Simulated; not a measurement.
# Where the states of TlCl lie

TlCl in the cubic space group Pm3̄m, with a = 3.834 Å. Computed with PBE (a plane-wave cutoff of 420 eV and 8 × 8 × 8 k-points); the density of states was taken on 12 × 12 × 12 k-points. Zero is the top of the valence band.

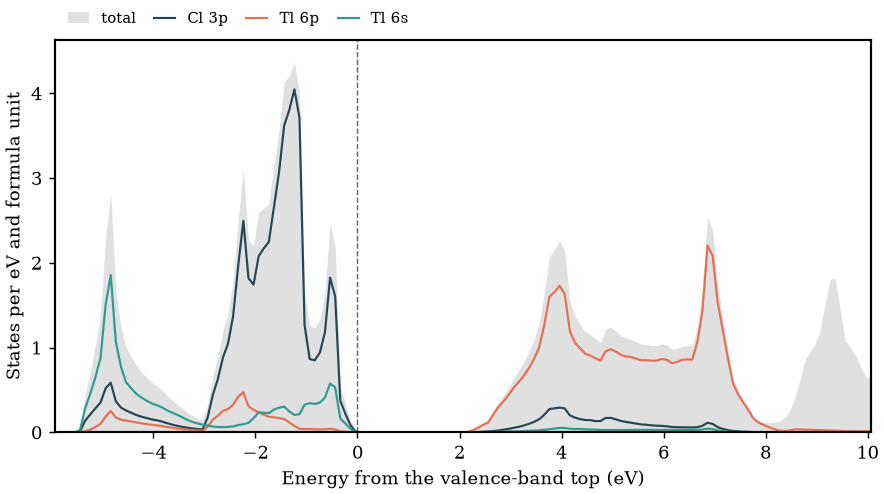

## Questions

1. What are the highest filled states made of?
2. Where in the plot is the highest peak of filled states, and what makes it?
3. What are the lowest empty states made of?

## Answers

1. Mostly Cl 3p (71 %) with Tl 6s (26 %), counted over the uppermost 1 eV.
2. Near −1.2 eV; mostly Cl 3p (88 %).
3. Mostly Tl 6p (80 %), counted over 1.5 eV from the edge.

PBE as a rule gives too small a gap. Spin–orbit coupling is left out. It splits the 6p states of Tl by over 1 eV, which narrows such gaps, often by several tenths of an eV.

The run (SCF, bands and DOS, PBE, TlCl, 2 atoms, k-mesh 8×8×8, cutoff 420 eV, dense mesh 12×12×12) took 4.2 s on 2 threads of Arm Neoverse V1, shared host.
